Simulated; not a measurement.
# NO₂F: trial inputs and their diagnosis

Aim: try 3 inputs for NO₂F as typed, read how each ends, and find what has to change.

Method: the settings change from run to run; program: unnamed code, Gaussian basis.

### 1 The relaxed structure

The geometry comes from an earlier relaxation with PBE0-D4/def2-TZVP; it is a stationary point.

SMILES `O=[N+]([O-])F`, 4 atoms, charge 0, spin multiplicity 1.

Atoms are counted from 1 here; the program's logs count them from 0.

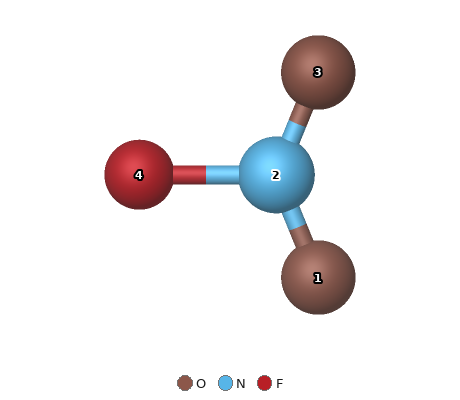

The structure; oxygen brown, nitrogen blue, fluorine red; atoms are numbered from 1 in the order of the file.

Coordinates:

```
O     0.1883    0.4701    1.1202
N     0.0798   -0.0718    0.0892
O     0.4766   -1.0686   -0.3770
F    -0.7447    0.6703   -0.8323
```

### 2 Try 1

Input file in.yaml:

```yaml
crystal:
  periodic: [false, false, false]
  atoms:
    - {symbol: O, position_ang: [0.188308, 0.470090, 1.120184]}
    - {symbol: N, position_ang: [0.079777, -0.071816, 0.089168]}
    - {symbol: O, position_ang: [0.476620, -1.068612, -0.377039]}
    - {symbol: F, position_ang: [-0.744705, 0.670339, -0.832313]}
basis:
  gaussian: {orbitals: def2-SVPD}
hamiltonian: {xc: {name: HF}}
correlation: {active_space: {window: {electrons: 3, orbitals: 2}}}
```

On the command line:

```console
dft run in.yaml --threads 4 --pin off --events-out ev --progress --plain --max-ram 10444MiB
```

What it wrote:

```text
Functional definition: HF
  name "HF"
  cite "Fock, Z. Phys. 61, 126 (1930) doi:10.1007/BF01340294"
  parent pbe
  exchange = exact_x
  correlation = 0
863 factors; integrals over basis functions are off by at most 1.3e-3 eV
mean field evaluation 1: about -8244.1735 eV, gradient 5.9e1 eV
mean field evaluation 2: about -8244.1805 eV, gradient 5.9e1 eV
mean field evaluation 4: about -8249.9867 eV, gradient 3.3e0 eV
mean field evaluation 8: about -8250.0413 eV, gradient 2.4e-1 eV
mean field -8250.04179371 eV, -303.1834438398 hartree, gradient 2.0e-6 eV, S^2 0.000000; 0 other end points of the search recorded, 0 dependent functions left out
reference -8250.04179371 eV, -303.1834438398 hartree; 16, 16 occupied and 73, 73 virtual orbitals, 863 factors
Error: 3 electrons in 2 orbitals form no window around the highest filled level of the reference
```

It took 0.35 s on 4 threads of Intel Xeon Platinum 8259CL at 2.50GHz, shared host.

**Diagnosis.** The run stopped with an error. The active space doesn't fit the electrons. Cure: choose a window whose electrons and orbitals fit the reference.

### 3 Try 2

Input file in.yaml:

```yaml
crystal:
  periodic: [false, false, false]
  atoms:
    - {symbol: O, position_ang: [0.188308, 0.470090, 1.120184]}
    - {symbol: N, position_ang: [0.079777, -0.071816, 0.089168]}
    - {symbol: O, position_ang: [0.476620, -1.068612, -0.377039]}
    - {symbol: F, position_ang: [-0.744705, 0.670339, -0.832313]}
basis:
  gaussian: {orbitals: cc-pVDZ}
total_charge: 4
magnetization: {spin_polarized: true, initial_magnetization: 0}
hamiltonian: {xc: {name: PBE0-DH}}
accuracy: high
```

The command is unchanged.

What it wrote (excerpt; [...] marks lines left out):

```text
Functional definition: PBE0-DH
  name "PBE0-DH"
  cite "Brémond & Adamo, J. Chem. Phys. 135, 024106 (2011) doi:10.1063/1.3604569"
  cite "Perdew, Burke & Ernzerhof, Phys. Rev. Lett. 77, 3865 (1996) doi:10.1103/PhysRevLett.77.3865"
[...]
1161 factors; integrals over basis functions are off by at most 2.9e-9 eV
[...]
mean field -8172.70245527 eV, -300.3412755746 hartree, gradient 8.7e-9 eV, S^2 2.128377; 14 other end points of the search recorded, 0 dependent functions left out
4 core orbitals not correlated: weight in the atoms' cores, before any rotation towards them, 1.000 or more for the frozen orbitals, at most 0.000 for the correlated occupied ones
reference -8172.70245573 eV, -300.3412755912 hartree; 10, 10 occupied and 42, 42 virtual orbitals, 1161 factors
second order -18.99724049 eV of doubles, -0.00000000 eV of singles
Total energy: -8175.07711079 eV, -300.4285425551 hartree
```

It took 18 s on 4 threads of Intel Xeon Platinum 8259CL at 2.50GHz, shared host; peak memory 0.25 GiB.

What is wrong: It ended without an error, which proves nothing about the input. The charge is far from anything that the molecule holds. It asks for charge +4; the species has 0. Its energy belongs to another ion. Fix: type the charge that the molecule really has.

### 4 Try 3

Input file in.yaml:

```yaml
crystal:
  periodic: [false, false, false]
  atoms:
    - {symbol: O, position_ang: [0.188308, 0.470090, 1.120184]}
    - {symbol: N, position_ang: [0.079777, -0.071816, 0.089168]}
    - {symbol: O, position_ang: [0.476620, -1.068612, -0.377039]}
    - {symbol: F, position_ang: [-0.744705, 0.670339, -0.832313]}
basis:
  gaussian: {orbitals: cc-pVTZ}
hamiltonian: {xc: {name: HF}}
correlation: {method: mp2, frozen_orbitals: {O: 9}}
accuracy: high
output: {forces: true}
```

Same command.

What it wrote:

```text
Functional definition: HF
  name "HF"
  cite "Fock, Z. Phys. 61, 126 (1930) doi:10.1007/BF01340294"
  parent pbe
  exchange = exact_x
  correlation = 0
Error: "frozen_orbitals" has no count for N
```

Run time: 0.05 s. Hardware: 4 threads of Intel Xeon Platinum 8259CL at 2.50GHz, shared host.

**Diagnosis.** The program refused the input. Frozen orbitals are typed for one element alone, and the program wants a count for each. To mend it, leave frozen_orbitals out, or give every element a count that its core really has.

### 5 Summary

```csv
try,level,ended,cause,time
1,HF/def2-SVPD,stopped by an error,the active space doesn't fit the electrons,0.35 s
2,PBE0-DH/cc-pVDZ,converged,the charge is far from anything that the molecule holds,18 s
3,MP2/cc-pVTZ,refused,"frozen orbitals are typed for one element alone, and the program wants a count for each",0.05 s
```

1 stopped by an error, 1 converged, 1 refused. A refusal costs no computing time. The dangerous case is the input that converges on a wrong geometry, charge, spin, basis or grid: often only a look at the input shows it.
